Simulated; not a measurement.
# MoS₂ splits light in two

MoS₂ in the hexagonal space group P6₃/mmc, a = 3.169 Å and c = 12.324 Å. The program computed the response with r²SCAN, from independent transitions between the bands, on a mesh of 12 × 12 × 3 k-points with the bands interpolated in between.

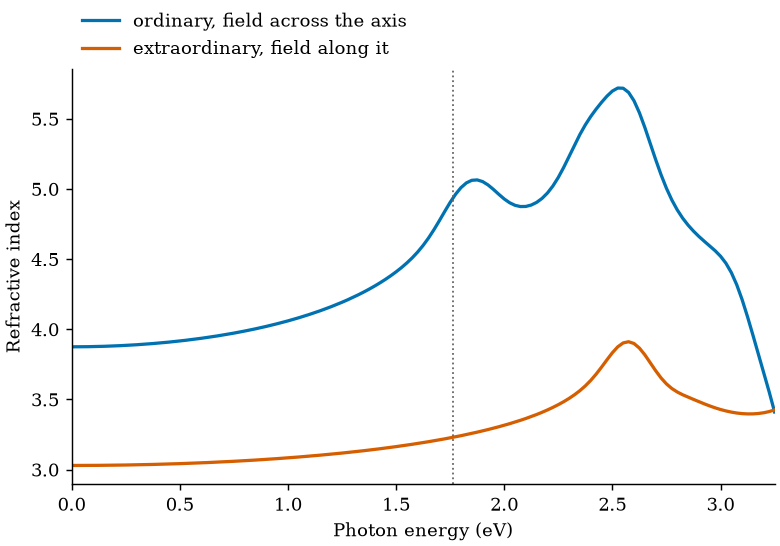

| photon energy (eV) | ordinary | extraordinary | difference |
| --- | --- | --- | --- |
| 0 | 3.875 | 3.030 | −0.845 |
| 1 | 4.060 | 3.084 | −0.976 |

In this calculation the crystal is optically negative below the gap: light polarised along the optic axis sees the lower index, and the difference far below the gap is −0.845. At 1.7 eV, just below the smallest vertical gap of 1.76 eV, it is −1.561. The dotted line marks that gap. Local fields are left out. They act differently on the two directions and can change the difference.

The smallest gap of all, 0.99 eV, is indirect; the weak absorption that sets in there needs phonons and is missing here. r²SCAN as a rule gives too small a gap, and with it too large a refractive index.

Run time: 2.4 min on 4 threads of AMD EPYC (Zen 3), shared host (SCF, optical response and bands, r2SCAN, MoS2, 6 atoms, k-mesh 8×8×2, cutoff 500 eV, dense mesh 12×12×3).
